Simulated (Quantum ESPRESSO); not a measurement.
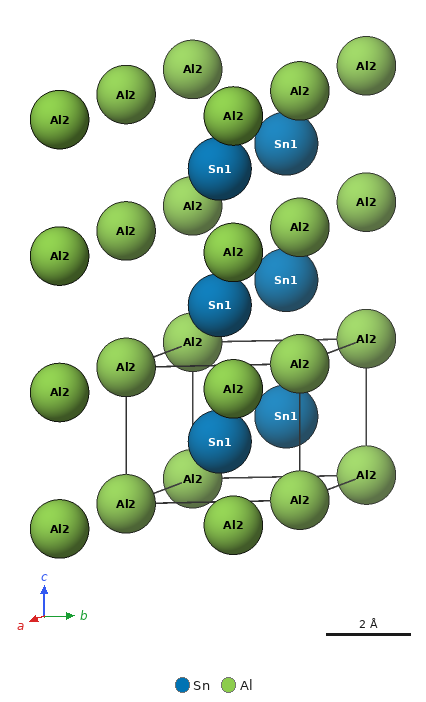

**Figure 1.** The structure as given in the input (spheres-only view of the cell of the calculation, repeated 2 × 1 × 3, seen slightly off an axis; atoms are numbered from 1 in the order of the input). An atom can appear more than once, as a periodic image.

# AlSn: single-point calculation

- system: AlSn (P-6m2, 2 atoms in the cell)
- method: Kohn-Sham DFT of a periodic cell, PBEsol, GBRV 1.5 PBEsol, no spin polarisation (Quantum ESPRESSO 7.5)

The structure derives from a Materials Project entry. Some settings of this run were made unusual or wrong on purpose.

**Input**
```
&CONTROL
  calculation = 'scf'
  prefix = 'pwscf'
  outdir = './tmp'
  pseudo_dir = './pseudo'
  tprnfor = .true.
  tstress = .true.
  disk_io = 'nowf'
/
&SYSTEM
  ibrav = 0
  nat = 2
  ntyp = 2
  ecutwfc = 340
  ecutrho = 2720
  nbnd = 15
  occupations = 'smearing'
  smearing = 'fd'
  degauss = 0.00367493
/
&ELECTRONS
  conv_thr = 4d-10
  electron_maxstep = 50
  mixing_beta = 0.5
/
ATOMIC_SPECIES
Sn   118.7100 sn_pbesol_v1.4.uspp.F.UPF
Al    26.9815 al_pbesol_v1.uspp.F.UPF
CELL_PARAMETERS angstrom
   4.1981056157    0.0000000000    0.0000000000
  -2.0990528078    3.6356661109    0.0000000000
   0.0000000000    0.0000000000    3.3068470000
ATOMIC_POSITIONS crystal
Sn     0.3333333333    0.6666666667    0.5000000000
Al     0.0000000000    0.0000000000    0.0000000000
K_POINTS automatic
2 2 2 0 0 0
```

Hardware: 2 threads of Arm Neoverse V2, 24 GiB of memory available, shared host.

Launch command:
```bash
OMP_NUM_THREADS=1 mpirun -n 2 pw.x -in pw.in > pw.out
```

**Log**
```
This program is part of the open-source Quantum ESPRESSO suite
     for quantum simulation of materials; please cite
         "P. Giannozzi et al., J. Phys.:Condens. Matter 21 395502 (2009);
         "P. Giannozzi et al., J. Phys.:Condens. Matter 29 465901 (2017);
         "P. Giannozzi et al., J. Chem. Phys. 152 154105 (2020);
          URL
     in publications or presentations arising from this work. More details at

     Message from routine setup:
     using ibrav=0 with symmetry is DISCOURAGED, use correct ibrav instead

     Subspace diagonalization in iterative solution of the eigenvalue problem:
     a serial algorithm will be used

     --------------------
     sticks:   dense  smooth     PW     G-vecs:    dense   smooth      PW
     Min        5895    2949    792               407850   144243   20041
     Max        5896    2950    793               407851   144244   20042
     Sum       11791    5899   1585               815701   288487   40083

     Using Slab Decomposition

     bravais-lattice index     =            0
     lattice parameter (alat)  =       7.9333  a.u.
     unit-cell volume          =     340.6027 (a.u.)^3
     number of atoms/cell      =            2
     number of atomic types    =            2
     number of electrons       =        17.00
     number of Kohn-Sham states=           15
     kinetic-energy cutoff     =     340.0000  Ry
     charge density cutoff     =    2720.0000  Ry
     scf convergence threshold =      4.0E-10
     mixing beta               =       0.5000
     number of iterations used =            8  plain     mixing
     Exchange-correlation= SLA  PW   PSX  PSC
                           (   1   4  10   8   0   0   0)

     celldm(1)=   7.933270  celldm(2)=   0.000000  celldm(3)=   0.000000
     celldm(4)=   0.000000  celldm(5)=   0.000000  celldm(6)=   0.000000

     crystal axes: (cart. coord. in units of alat)
               a(1) = (   1.000000   0.000000   0.000000 )
               a(2) = (  -0.500000   0.866025   0.000000 )
               a(3) = (   0.000000   0.000000   0.787700 )

     reciprocal axes: (cart. coord. in units 2 pi/alat)
               b(1) = (  1.000000  0.577350 -0.000000 )
               b(2) = (  0.000000  1.154701  0.000000 )
               b(3) = (  0.000000 -0.000000  1.269519 )

     PseudoPot. # 1 for Sn read from file:
     sn_pbesol_v1.4.uspp.F.UPF
     Pseudo is Ultrasoft + core correction, Zval = 14.0
     Generated by new atomic code, or converted to UPF format
     Using radial grid of  891 points,  6 beta functions with:
                l(1) =   0
                l(2) =   0
                l(3) =   1
                l(4) =   1
                l(5) =   2
                l(6) =   2
     Q(r) pseudized with  8 coefficients,  rinner =    1.350   1.350   1.350
                                                       1.350   1.350

     PseudoPot. # 2 for Al read from file:
     al_pbesol_v1.uspp.F.UPF
     Pseudo is Ultrasoft + core correction, Zval =  3.0
     Generated by new atomic code, or converted to UPF format
     Using radial grid of  893 points,  3 beta functions with:
                l(1) =   0
                l(2) =   1
                l(3) =   2
     Q(r) pseudized with  8 coefficients,  rinner =    0.900   0.900   0.900
                                                       0.900   0.900

     atomic species   valence    mass     pseudopotential
     Sn               14.00   118.71000     Sn( 1.00)
     Al                3.00    26.98150     Al( 1.00)

     12 Sym. Ops. (no inversion) found

   Cartesian axes

     site n.     atom                  positions (alat units)
         1        Sn     tau(   1) = (  -0.0000000   0.5773503   0.3938499  )
         2        Al     tau(   2) = (   0.0000000   0.0000000   0.0000000  )

     number of k points=     4  Fermi-Dirac smearing, width (Ry)=  0.0037
                       cart. coord. in units 2pi/alat
        k(    1) = (   0.0000000   0.0000000   0.0000000), wk =   0.2500000
        k(    2) = (   0.0000000   0.0000000  -0.6347596), wk =   0.2500000
        k(    3) = (   0.0000000  -0.5773503   0.0000000), wk =   0.7500000
        k(    4) = (   0.0000000  -0.5773503  -0.6347596), wk =   0.7500000

     Dense  grid:   815701 G-vectors     FFT dimensions: ( 135, 135, 108)

     Smooth grid:   288487 G-vectors     FFT dimensions: (  96,  96,  75)

     Check: negative core charge=   -0.000001

     Initial potential from superposition of free atoms

     starting charge      15.9976, renormalised to      17.0000

     negative rho (up, down):  7.643E-06 0.000E+00
     Starting wfcs are   13 randomized atomic wfcs +    2 random wfcs

     Self-consistent Calculation

     iteration #  1     ecut=   340.00 Ry     beta= 0.50
     Davidson diagonalization with overlap
     ethr =  1.00E-02,  avg # of iterations =  7.5

     negative rho (up, down):  1.027E-07 0.000E+00

     total energy              =    -165.18740840 Ry
     estimated scf accuracy    <       1.06783468 Ry

     iteration #  2     ecut=   340.00 Ry     beta= 0.50
     Davidson diagonalization with overlap
     ethr =  6.28E-03,  avg # of iterations =  2.0

     total energy              =    -165.47701504 Ry
     estimated scf accuracy    <       0.00983480 Ry

     iteration #  3     ecut=   340.00 Ry     beta= 0.50
     Davidson diagonalization with overlap
     ethr =  5.79E-05,  avg # of iterations =  6.8

     total energy              =    -165.53890137 Ry
     estimated scf accuracy    <       0.00738643 Ry

     iteration #  4     ecut=   340.00 Ry     beta= 0.50
     Davidson diagonalization with overlap
     ethr =  4.34E-05,  avg # of iterations =  6.5

     total energy              =    -165.56486234 Ry
     estimated scf accuracy    <       0.00075521 Ry

     iteration #  5     ecut=   340.00 Ry     beta= 0.50
     Davidson diagonalization with overlap
     ethr =  4.44E-06,  avg # of iterations =  5.8

     total energy              =    -165.56917436 Ry
     estimated scf accuracy    <       0.00193716 Ry

     iteration #  6     ecut=   340.00 Ry     beta= 0.50
     Davidson diagonalization with overlap
     ethr =  4.44E-06,  avg # of iterations =  2.0

     total energy              =    -165.57029630 Ry
     estimated scf accuracy    <       0.00012149 Ry

     iteration #  7     ecut=   340.00 Ry     beta= 0.50
     Davidson diagonalization with overlap
     ethr =  7.15E-07,  avg # of iterations =  2.0

     total energy              =    -165.57053848 Ry
     estimated scf accuracy    <       0.00001482 Ry

     iteration #  8     ecut=   340.00 Ry     beta= 0.50
     Davidson diagonalization with overlap
     ethr =  8.72E-08,  avg # of iterations =  2.0

     total energy              =    -165.57060887 Ry
     estimated scf accuracy    <       0.00002305 Ry

     iteration #  9     ecut=   340.00 Ry     beta= 0.50
     Davidson diagonalization with overlap
     ethr =  8.72E-08,  avg # of iterations =  1.0

     total energy              =    -165.57062305 Ry
     estimated scf accuracy    <       0.00000496 Ry

     iteration # 10     ecut=   340.00 Ry     beta= 0.50
     Davidson diagonalization with overlap
     ethr =  2.92E-08,  avg # of iterations =  1.8

     total energy              =    -165.57062746 Ry
     estimated scf accuracy    <       0.00000023 Ry

     iteration # 11     ecut=   340.00 Ry     beta= 0.50
     Davidson diagonalization with overlap
     ethr =  1.34E-09,  avg # of iterations =  4.0

     total energy              =    -165.57062848 Ry
     estimated scf accuracy    <       0.00000002 Ry

     iteration # 12     ecut=   340.00 Ry     beta= 0.50
     Davidson diagonalization with overlap
     ethr =  1.11E-10,  avg # of iterations =  3.5

     total energy              =    -165.57062872 Ry
     estimated scf accuracy    <          7.1E-09 Ry

     iteration # 13     ecut=   340.00 Ry     beta= 0.50
     Davidson diagonalization with overlap
     ethr =  4.19E-11,  avg # of iterations =  2.0

     total energy              =    -165.57062877 Ry
     estimated scf accuracy    <          4.0E-09 Ry

     iteration # 14     ecut=   340.00 Ry     beta= 0.50
     Davidson diagonalization with overlap
     ethr =  2.37E-11,  avg # of iterations =  2.0

     End of self-consistent calculation

          k = 0.0000 0.0000 0.0000 ( 36163 PWs)   bands (ev):

   -13.7836 -13.6789 -13.6789 -13.6576 -13.6576  -2.7556   7.5099   7.5099
     8.4056  10.3291  10.9210  10.9210  12.9349  13.9453  19.1988

          k = 0.0000 0.0000-0.6348 ( 36096 PWs)   bands (ev):

   -13.7211 -13.7211 -13.6708 -13.6708 -13.6078   0.2110   1.5697  10.3726
    10.3726  11.4342  11.4342  11.4580  11.8845  14.6374  14.6374

          k = 0.0000-0.5774 0.0000 ( 36016 PWs)   bands (ev):

   -13.7757 -13.6810 -13.6639 -13.6594 -13.6593  -0.9574   1.4262   5.9097
     8.3250  12.1331  14.2475  14.9266  15.6897  16.6293  17.7340

          k = 0.0000-0.5774-0.6348 ( 36060 PWs)   bands (ev):

   -13.7341 -13.7241 -13.6731 -13.6530 -13.5955   1.8841   3.5404   4.5352
     5.4825   8.8749  10.2162  11.4892  11.6549  20.0039  20.1307

     the Fermi energy is     8.3435 ev

!    total energy              =    -165.57062880 Ry
     estimated scf accuracy    <          5.9E-11 Ry
     smearing contrib. (-TS)   =      -0.00235333 Ry
     internal energy E=F+TS    =    -165.56827547 Ry

     The total energy is F=E-TS. E is the sum of the following terms:
     one-electron contribution =     -74.85932120 Ry
     hartree contribution      =      47.53196417 Ry
     xc contribution           =     -46.70945020 Ry
     ewald contribution        =     -91.53146823 Ry

     convergence has been achieved in  14 iterations

     Forces acting on atoms (cartesian axes, Ry/au):

     atom    1 type  1   force =    -0.00000000   -0.00000000    0.00000000
     atom    2 type  2   force =     0.00000000    0.00000000    0.00000000

     Total force =     0.000000     Total SCF correction =     0.000000

     Computing stress (Cartesian axis) and pressure

          total   stress  (Ry/bohr**3)                   (kbar)     P=      -27.81
   0.00030871  -0.00000000  -0.00000000           45.41       -0.00       -0.00
  -0.00000000   0.00030871   0.00000000           -0.00       45.41        0.00
   0.00000000  -0.00000000  -0.00118459            0.00       -0.00     -174.26

=------------------------------------------------------------------------------=
   JOB DONE.
=------------------------------------------------------------------------------=
```

**Outcome**

- outcome: converged
- space group (tolerance 0.01 Å): P-6m2 (187)
- electrons treated: 17
- free energy: −2252.7032 eV
- Fermi energy: 8.344 eV
- gap on the k-point mesh: none (metallic)
- pressure: −2.78 GPa
- largest force (length of the vector): under 0.001 eV/Å
- wall time: 88 s (CPU time 2.9 min)
- peak memory: 2.9 GiB

**Diagnosis**

Some settings of this run were drawn to be unusual or wrong (ecut_scale set to 5 (from 1.15); k set to [2, 2, 2] (from [7, 7, 8])). It converged; results that depend on the unusual settings are not reference values. Notes on the run: negative rho. Points of doubt noted for this run: coarse mesh.
